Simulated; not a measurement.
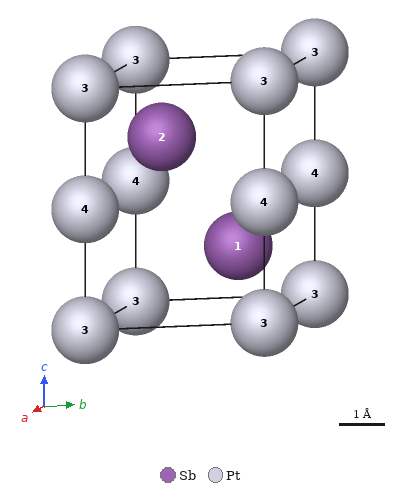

Fig. 1: The structure as given in the input (spheres-only view of the cell of the calculation, seen slightly off an axis; atoms are numbered from 1 in the order of the input). An atom can appear more than once, as a periodic image.

Run report: SbPt, single-point calculation

The run: single-point calculation of SbPt (P6₃/mmc, 4 atoms in the cell). Method and program: DFT PBEsol, scalar-relativistic, plane waves, PAW, no spin polarisation.

The structure derives from an entry of the Crystallography Open Database. It belongs to a series of runs on one base structure; here: the database's cell and atoms. Figures and captions count atoms from 1; the log counts them from 0 in places.

## Input
```yaml
crystal:
  lattice:
    - [4.1299978706, 0.0, 0.0]
    - [-2.0649989353, 3.5766830735, 0.0]
    - [0.0, 0.0, 5.472]
  atoms:
    - { symbol: Sb, position: [0.3333333333, 0.6666666667, 0.25] }
    - { symbol: Sb, position: [0.6666666667, 0.3333333333, 0.75] }
    - { symbol: Pt, position: [0.0, 0.0, 0.0] }
    - { symbol: Pt, position: [0.0, 0.0, 0.5] }
basis:
  ecutwfc: 420
kpoints:
  mp_grid: { grid: [12, 12, 8] }
hamiltonian:
  xc: pbesol
scf:
  occupations: { method: gaussian, width: 0.1 }
output:
  forces: true
  stress: true
  eigenvalues: true
  populations: true
```

Hardware: 1 thread of Arm Neoverse V1, 24 GiB of memory available, shared host.

Command:
```bash
dft run input.yaml --threads 1 --pin off --max-ram 2560MiB --backend cpu --events-out ev --progress --plain --runs-dir out
```

## Output
```
Engine: dft, aarch64-unknown-linux-gnu
Pseudopotentials: kind: paw
Pseudopotential: Sb, paw, valence charge 15, recommended cutoff 420 eV (normal), Sb.paw
Pseudopotential: Pt, paw, valence charge 18, recommended cutoff 420 eV (normal), Pt.paw
Functional definition: PBEsol
  exchange = pbesol_x
  correlation = pbesol_c
Crystal: 4 atoms, lattice volume = 80.831 Å³
Basis set: ecut = 420 eV, 1579 PW (Γ), exchange–correlation on 60×60×80 points (8 copies of the dense FFT grid, shifted against one another)
Bands: 40, of which v1, the nominal top of the filled ones, is band 33 counted from 1 (32 counted from 0)
Symmetry: 24 space group operations
Space group: P63/mmc (ITA 194), of the structure as read, at distance tolerance 4.3e-5 Å
k-points: 95 of 1152
Non-local potential: Sb, projectors of the file, l = 0: 2, l = 1: 2, l = 2: 2, l = 3: 2
Non-local potential: Pt, projectors of the file, l = 0: 3, l = 1: 2, l = 2: 2, l = 3: 1
PAW form: soft (Blöchl's): semilocal exchange-correlation on the pseudo side does not see the compensation charge
PAW frozen core: Sb, regenerated for the run's functional, and the local potential with it (the file was generated under x = pbe(κ = 0.804, μ = 0.2195149727645171), c = pbe(β = 0.06672455060314922))
PAW frozen core: Pt, regenerated for the run's functional, and the local potential with it (the file was generated under x = pbe(κ = 0.804, μ = 0.2195149727645171), c = pbe(β = 0.06672455060314922))
PAW one-centre angular grid: Sb, 590 points (default); XC on 64 Gauss nodes
PAW one-centre angular grid: Pt, 590 points (default); XC on 64 Gauss nodes
Initial density: superposition of atomic densities (neutral atoms: chi_scale 0, normalization atom), corrected by the library's trained network
Initial wavefunctions: pseudopotential atomic-orbital guess
Functional: x = pbesol(κ = 0.804, μ = 0.12345679012345678), c = pbesol(β = 0.046)
SCF iter   1: F=—  HF=-37585.450260 eV  |F-HF|=—  |Δ(HF+E_count)|=         —  Δρ=5.41e-3  dr2=1.70e-2  ethr=1.77e-3  ⟨swp⟩=6.4  Hψ=14963  notcnv=0  defer=7
preconditioner: auto → LDOS  [metal: Δε(μ)=0.038 eV  Ē_g=8.742 eV  σ=0.100 eV  W_gap=0.21  n_scr=22 (ndim 8)  ℏωp=22.6 eV  f_vac=0.013  D(μ)=1.66/eV (n_scr^D=8)  β→1.0]
SCF iter   2: F=—  HF=-37585.449070 eV  |F-HF|=—  |Δ(HF+E_count)|=   1.19e-3  Δρ=3.02e-3  dr2=7.36e-3  ethr=2.57e-5  ⟨swp⟩=2.0  Hψ=7451  notcnv=0  defer=15
SCF iter   3: F=—  HF=-37585.446600 eV  |F-HF|=—  |Δ(HF+E_count)|=   2.47e-3  Δρ=3.40e-4  dr2=4.60e-5  ethr=1.12e-5  ⟨swp⟩=2.2  Hψ=6022  notcnv=0  defer=15
SCF iter   4: F=—  HF=-37585.446596 eV  |F-HF|=—  |Δ(HF+E_count)|=   3.78e-6  Δρ=4.02e-5  dr2=7.82e-7  ethr=6.98e-8  ⟨swp⟩=2.0  Hψ=6543  notcnv=0  defer=15
iter 5 did not close the SCF: its close was put off for the readings that it lacked (scf_convergence_deferred on its scf_iter line)
SCF iter   5: F=-37585.446596 eV  HF=-37585.446596 eV  |F-HF|=6.58e-9  |Δ(HF+E_count)|=   1.85e-8  Δρ=6.94e-6  dr2=2.02e-8  ethr=1.19e-9  ⟨swp⟩=2.0  Hψ=6539  notcnv=0  defer=15
SCF iter   6: F=-37585.446596 eV  HF=-37585.446596 eV  |F-HF|=3.42e-10  |Δ(HF+E_count)|=  5.75e-10  Δρ=1.31e-6  dr2=5.24e-10  ethr=3.07e-11  ⟨swp⟩=6.1  Hψ=16654  notcnv=0
SCF 1 converged in 6 iterations: F = -37585.446596 eV  dr2 = 5.24e-10
  greatest PAW one-centre occupation: 1.000 electrons in one spin orbital (limit 2), on the Pt atom at site 3 (counted from 0), in its partial waves of l = 0
SCF converged after 6 iterations
Free energy (F): -37585.446596 eV
Harris-Foulkes:  -37585.446596 eV  (|F-HF|=3.42e-10)
Internal energy: -37585.438397 eV  (E = F + TS)
E sigma→0 (E₀):  -37585.442497 eV
Entropy (-TS):   -0.008199 eV (-2.050 meV/atom)
Fermi energy:    16.683904 eV
--- Per-component energies (eV) ---
  E_band       = -664.711724
  E_kinetic    = 1699.266403
  E_local      = -6674.460126  (includes V_loc(G=0)·N_el)
  E_nonlocal   = 1137.701392
  E_hartree    = 2776.929250
  E_xc         = -798.986282
  E_vxc        = -802.608552  (∫ρ·V_xc dr)
  E_paw        = -27636.777762  (= ΣΔE_a)
  E_vpaw       = -1578.469236  (= ΣTr[D̂ρ^β])
  E_aug_tail   = 0.000380  (compensation charges beyond the density's cutoff)
  E_ewald      = -8090.349328
  E_core_change = 1.237676  (= ΣΔE_core)
  E_smearing   = -0.008199  (= −TS)
  E_closure    = 0.000000  (closes the sum)
  Σ components = -37585.446596   (vs F -37585.446596, Δ=0.00e0)
--- Forces (eV/Å), atoms counted from 1 ---
  atom   1  Sb     0.00000000     0.00000000     0.00000000
  atom   2  Sb     0.00000000     0.00000000     0.00000000
  atom   3  Pt    -0.00000000    -0.00000000    -0.00000000
  atom   4  Pt     0.00000000    -0.00000000     0.00000000
  max |Σ_I F_I| component: 2.10e-30 eV/Å
--- Stress (GPa, compression-positive) ---
        3.083895      -0.000000       0.000000
        0.000000       3.083895       0.000000
        0.000000       0.000000       1.934868
  P = ⅓ Tr σ = 2.7009 GPa (27.009 kbar)
--- Band table (eV; the first three rows and the last of 95) ---
  k-point 0: bands = ["-82.1867", "-82.1728", "-36.6207", "-36.3830", "-36.3830", "-36.3543", "-36.3543", "-36.3246", "-12.7798", "-12.7798", "-12.7700", "-12.7700", "-12.7634", "-12.7634", "-12.7531", "-12.7480", "-12.7413", "-12.7413", "3.6772", "7.6397", "9.6024", "10.6120", "10.6120", "10.6865", "12.1589", "12.1589", "13.0419", "13.0419", "14.4853", "14.4853", "16.5798", "16.5798", "17.4223", "19.0190", "19.0327", "20.3068", "20.3068", "20.4288", "21.9992", "21.9992"]
  k-point 1: bands = ["-82.1861", "-82.1733", "-36.6096", "-36.3819", "-36.3819", "-36.3554", "-36.3554", "-36.3361", "-12.7790", "-12.7790", "-12.7701", "-12.7701", "-12.7630", "-12.7630", "-12.7529", "-12.7481", "-12.7424", "-12.7424", "3.7606", "7.1968", "10.1011", "10.6798", "10.6798", "10.8047", "12.2144", "12.2144", "12.9135", "12.9135", "14.2630", "14.2630", "16.8895", "16.8895", "16.9452", "18.4010", "19.4172", "20.2381", "20.2381", "20.8951", "22.0642", "22.0642"]
  k-point 2: bands = ["-82.1846", "-82.1749", "-36.5780", "-36.3788", "-36.3788", "-36.3686", "-36.3585", "-36.3585", "-12.7768", "-12.7768", "-12.7704", "-12.7704", "-12.7617", "-12.7617", "-12.7523", "-12.7486", "-12.7456", "-12.7456", "4.0082", "6.4098", "10.8797", "10.8797", "11.0144", "11.1405", "12.3775", "12.3775", "12.5660", "12.5660", "13.8283", "13.8283", "16.0841", "17.3330", "17.5632", "17.5632", "20.0188", "20.0188", "20.1296", "21.5412", "22.2455", "22.2455"]
  k-point 94: bands = ["-82.1797", "-82.1797", "-36.4737", "-36.4737", "-36.3705", "-36.3705", "-36.3700", "-36.3700", "-12.7678", "-12.7678", "-12.7635", "-12.7635", "-12.7629", "-12.7629", "-12.7610", "-12.7610", "-12.7386", "-12.7386", "6.4349", "6.4349", "10.6259", "10.6259", "10.7264", "10.7264", "11.9969", "11.9969", "12.9487", "12.9487", "13.1597", "13.1597", "14.4845", "14.4845", "14.8827", "14.8827", "20.9415", "20.9415", "22.3448", "22.3448", "22.9465", "22.9465"]
--- Löwdin populations: 4 sites ---
  site symbol       q [e]
     0     Sb     14.9569
     1     Sb     14.9569
     2     Pt     17.8638
     3     Pt     17.8638
  spilling = 0.005432 (of n_electrons = 66.000000)
```

## File populations.tsv
```
# site	symbol	l	j	q
# orbitals = lowdin
# n_electrons = 66.000000
# spilling = 0.005432
0	Sb	0_5S	-	1.743456
0	Sb	1_5P	-	3.215771
0	Sb	2_4D	-	9.997695
1	Sb	0_5S	-	1.743456
1	Sb	1_5P	-	3.215771
1	Sb	2_4D	-	9.997695
2	Pt	0_5S	-	1.975505
2	Pt	0_6S	-	0.829932
2	Pt	1_5P	-	5.993971
2	Pt	2_5D	-	9.064425
3	Pt	0_5S	-	1.975505
3	Pt	0_6S	-	0.829932
3	Pt	1_5P	-	5.993971
3	Pt	2_5D	-	9.064425
```

## Key numbers

| quantity | value |
| --- | --- |
| outcome | converged |
| space group (tolerance 0.01 Å) | P6₃/mmc (194) |
| electrons treated | 66 |
| free energy | −37585.4466 eV |
| Fermi energy | 16.684 eV |
| gap on the k-point mesh | none (metallic) |
| pressure | 2.70 GPa |
| largest force (length of the vector) | under 0.001 eV/Å |
| wall time | 18 s |
| peak memory | 0.48 GiB |

## Remarks

Spin–orbit coupling is left out, which matters for Pt.
